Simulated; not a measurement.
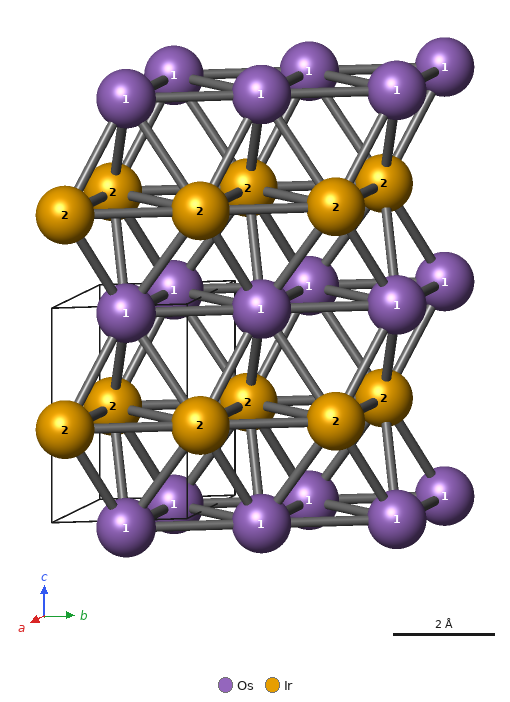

*The input geometry (ball-and-stick view of the cell of the calculation, repeated 2 × 3 × 2, seen slightly off an axis; atoms are numbered from 1 in the order of the input).*

Near neighbours in the crystal (not all of them lie inside the picture): Os has 6 Ir at 2.70 Å and 6 Os at 2.74 Å; Ir has 6 Ir at 2.74 Å and 6 Os at 2.70 Å.

Single-point calculation, with input and output: IrOs

- system: IrOs (P-6m2, 2 atoms in the cell)
- method: DFT r2SCAN, scalar-relativistic, plane waves, PAW, no spin polarisation

The structure derives from a Materials Project entry. Figures and captions count atoms from 1; the log counts them from 0 in places.

## The input
```yaml
crystal:
  lattice:
    - [2.7436214815, 0.0, 0.0]
    - [-1.3718107407, 2.3760459013, 0.0]
    - [0.0, 0.0, 4.36088301]
  atoms:
    - { symbol: Os, position: [0.3333333333, 0.6666666667, 0.0] }
    - { symbol: Ir, position: [0.6666666667, 0.3333333333, 0.5] }
basis:
  ecutwfc: 500
kpoints:
  mp_grid: { grid: [21, 21, 12] }
hamiltonian:
  xc: r2scan
scf:
  occupations: { method: gaussian, width: 0.15 }
output:
  forces: true
  stress: true
  eigenvalues: true
```

Launched with:
```bash
dft run input.yaml --threads 1 --pin off --max-ram 1228MiB --backend cpu --events-out ev --progress --plain --runs-dir out
```

## What the program printed
```
Engine: dft, x86_64-unknown-linux-gnu
Pseudopotentials: kind: paw
Pseudopotential: Os, paw, valence charge 16, recommended cutoff 500 eV (meta_gga), Os.paw
Pseudopotential: Ir, paw, valence charge 17, recommended cutoff 500 eV (meta_gga), Ir.paw
Functional definition: r2SCAN
  parameter k0 = 0.174
  parameter k1 = 0.065
  parameter a1 = 4.9479
  exchange = r2scan_x(k0 = k0, k1 = k1, a1 = a1)
  correlation = r2scan_c
Crystal: 2 atoms, lattice volume = 28.428 Å³
Basis set: ecut = 500 eV, 711 PW (Γ), exchange–correlation on 96×96×128 points (64 copies of the dense FFT grid, shifted against one another)
Bands: 21, of which v1, the nominal top of the filled ones, is band 17 counted from 1 (16 counted from 0)
Symmetry: 12 space group operations
Space group: P-6m2 (ITA 187), of the structure as read, at distance tolerance 3.1e-5 Å
k-points: 336 of 5292 (time reversal used)
Non-local potential: Os, projectors of the file, l = 0: 3, l = 1: 2, l = 2: 2, l = 3: 1
Non-local potential: Ir, projectors of the file, l = 0: 3, l = 1: 2, l = 2: 2, l = 3: 1
PAW form: soft (Blöchl's): semilocal exchange-correlation on the pseudo side does not see the compensation charge
PAW frozen core: Os, regenerated for the run's functional (the file was generated under x = pbe(κ = 0.804, μ = 0.2195149727645171), c = pbe(β = 0.06672455060314922))
PAW frozen core: Ir, regenerated for the run's functional (the file was generated under x = pbe(κ = 0.804, μ = 0.2195149727645171), c = pbe(β = 0.06672455060314922))
PAW one-centre angular grid: Os, 590 points (default); XC on 160 Gauss nodes
PAW one-centre angular grid: Ir, 590 points (default); XC on 160 Gauss nodes
Initial density: superposition of atomic densities (neutral atoms: chi_scale 0, normalization atom), corrected by the library's trained network
Initial wavefunctions: pseudopotential atomic-orbital guess
Functional: x = r2scan, c = r2scan; τ floored in thin density (d = 2e-4 eV/Å³)
SCF iter   1: F=—  HF=-23346.235879 eV  |F-HF|=—  |Δ(HF+E_count)|=         —  Δρ=1.10e-2  dr2=8.22e-3  dr2_τ=4.89e-2  ethr=1.77e-3  ⟨swp⟩=4.8  Hψ=27676  notcnv=0
preconditioner: auto → none  [metal: Δε(μ)=0.006 eV  Ē_g=8.490 eV  σ=0.150 eV  W_gap=0.02  n_scr=8 (ndim 8)  ℏωp=28.7 eV  f_vac=0.000  D(μ)=1.24/eV (n_scr^D=8)  sad-step TF]
SCF iter   2: F=—  HF=-23346.289048 eV  |F-HF|=—  |Δ(HF+E_count)|=   5.32e-2  Δρ=6.67e-3  dr2=3.43e-3  dr2_τ=5.90e-4  ethr=2.49e-5  ⟨swp⟩=2.0  Hψ=12783  notcnv=0
SCF iter   3: F=—  HF=-23346.296381 eV  |F-HF|=—  |Δ(HF+E_count)|=   7.33e-3  Δρ=3.87e-3  dr2=1.09e-2  dr2_τ=8.98e-4  ethr=1.04e-5  ⟨swp⟩=2.7  Hψ=12225  notcnv=0  recentre
SCF iter   4: F=—  HF=-23346.295395 eV  |F-HF|=—  |Δ(HF+E_count)|=   9.86e-4  Δρ=1.52e-3  dr2=1.20e-3  dr2_τ=1.55e-4  ethr=1.04e-5  ⟨swp⟩=2.0  Hψ=9200  notcnv=0
SCF iter   5: F=—  HF=-23346.295303 eV  |F-HF|=—  |Δ(HF+E_count)|=   9.15e-5  Δρ=5.05e-4  dr2=3.55e-5  dr2_τ=5.13e-6  ethr=3.64e-6  ⟨swp⟩=1.0  Hψ=6980  notcnv=0
SCF iter   6: F=—  HF=-23346.295427 eV  |F-HF|=—  |Δ(HF+E_count)|=   1.24e-4  Δρ=1.55e-4  dr2=2.83e-6  dr2_τ=7.92e-7  ethr=1.07e-7  ⟨swp⟩=2.0  Hψ=9935  notcnv=0
SCF iter   7: F=-23346.295441 eV  HF=-23346.295441 eV  |F-HF|=7.51e-8  |Δ(HF+E_count)|=   1.36e-5  Δρ=1.66e-5  dr2=5.15e-8  dr2_τ=5.77e-9  ethr=3.03e-10  ⟨swp⟩=4.9  Hψ=36422  notcnv=0
SCF 1 converged in 7 iterations: F = -23346.295441 eV  dr2 = 5.15e-8
  greatest PAW one-centre occupation: 1.000 electrons in one spin orbital (limit 2), on the Os atom at site 0 (counted from 0), in its partial waves of l = 0
```

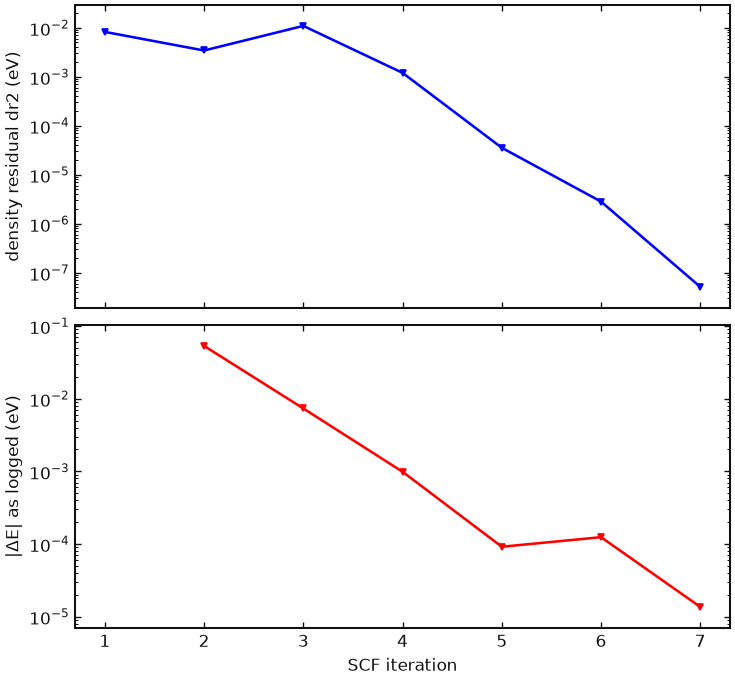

*Convergence of the self-consistent field: density residual dr2 and size of the energy change against the SCF iteration.*

The residual comes down, with one marked jump up, by a factor of about 3, at step 3.

```
SCF converged after 7 iterations
Free energy (F): -23346.295441 eV
Harris-Foulkes:  -23346.295441 eV  (|F-HF|=7.51e-8)
Internal energy: -23346.281533 eV  (E = F + TS)
E sigma→0 (E₀):  -23346.288487 eV
Entropy (-TS):   -0.013908 eV (-6.954 meV/atom)
Fermi energy:    25.623308 eV
--- Per-component energies (eV) ---
  E_band       = -192.155526
  E_kinetic    = 1186.062758
  E_local      = -1877.355214  (includes V_loc(G=0)·N_el)
  E_nonlocal   = 71.964759
  E_hartree    = 745.876355
  E_xc         = -508.288111
  E_vxc        = -647.603254  (∫ρ·V_xc dr)
  E_paw        = -18288.508008  (= ΣΔE_a)
  E_vpaw       = -456.054931  (= ΣTr[D̂ρ^β])
  E_aug_tail   = -0.000161  (compensation charges beyond the density's cutoff)
  E_vtau       = 39.076803  (kinetic-family band-sum trace: ∫τ·v_τ [+ j·A + Jᵃ·Aᵃ] dr)
  E_ewald      = -4675.332006
  E_core_change = -0.701906  (= ΣΔE_core)
  E_smearing   = -0.013908  (= −TS)
  E_closure    = 0.000000  (closes the sum)
  Σ components = -23346.295441   (vs F -23346.295441, Δ=0.00e0)
--- Forces (eV/Å), atoms counted from 1 ---
  atom   1  Os    -0.00000000     0.00000000     0.00000000
  atom   2  Ir     0.00000000     0.00000000     0.00000000
  max |Σ_I F_I| component: 7.40e-17 eV/Å
--- Stress (GPa, compression-positive) ---
       -3.267880       0.000000       0.000000
        0.000000      -3.267880       0.000000
        0.000000       0.000000      -2.536369
  P = ⅓ Tr σ = -3.0240 GPa (-30.240 kbar)
--- Band table (eV; the first three rows and the last of 336) ---
  k-point 0: bands = ["-69.5347", "-63.1927", "-25.9165", "-25.4789", "-25.4789", "-22.0218", "-21.5596", "-21.5596", "13.9846", "17.2146", "21.6992", "21.6992", "22.0243", "22.8880", "22.8880", "23.2059", "23.2059", "25.0912", "26.5454", "26.5454", "33.9430"]
  k-point 1: bands = ["-69.5346", "-63.1927", "-25.9127", "-25.4788", "-25.4788", "-22.0274", "-21.5597", "-21.5597", "14.0720", "17.2256", "21.6573", "21.6573", "21.9751", "22.7665", "22.7665", "23.3885", "23.3885", "24.7809", "26.5529", "26.5529", "34.3706"]
  k-point 2: bands = ["-69.5346", "-63.1928", "-25.9024", "-25.4786", "-25.4786", "-22.0427", "-21.5601", "-21.5601", "14.3288", "17.2479", "21.5653", "21.5653", "21.8354", "22.5665", "22.5665", "23.7476", "23.7476", "24.0169", "26.5575", "26.5575", "35.4934"]
  k-point 335: bands = ["-69.4857", "-63.1225", "-25.9081", "-25.8843", "-25.7886", "-22.0999", "-22.0753", "-21.9509", "19.0695", "19.1700", "20.0164", "20.0945", "21.1879", "21.8422", "23.4506", "23.6011", "26.0826", "26.7302", "32.9828", "33.7823", "34.3324"]
```

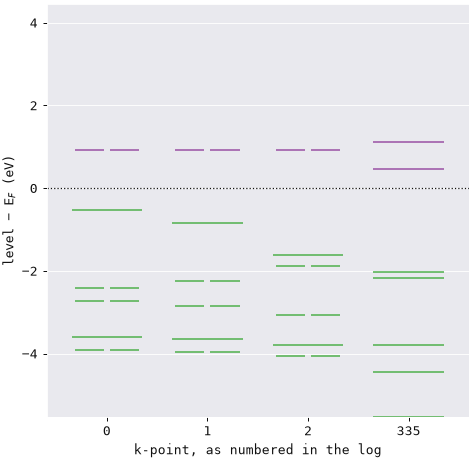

*Kohn–Sham levels near the Fermi level (dotted) at the few k-points that the log prints; levels within 0.02 eV of each other stand side by side.*

The system is metallic on the full mesh.

## Key numbers

| quantity | value |
| --- | --- |
| outcome | converged |
| space group (tolerance 0.01 Å) | P-6m2 (187) |
| electrons treated | 33 |
| free energy | −23346.2954 eV |
| Fermi energy | 25.623 eV |
| gap on the k-point mesh | none (metallic) |
| pressure | −3.02 GPa |
| largest force (length of the vector) | under 0.001 eV/Å |
| hardware | 1 thread of an x86-64 CPU, shared host |
| wall time | 17 s |
| peak memory | 0.63 GiB |

Spin–orbit coupling is left out, which matters for Ir and Os.
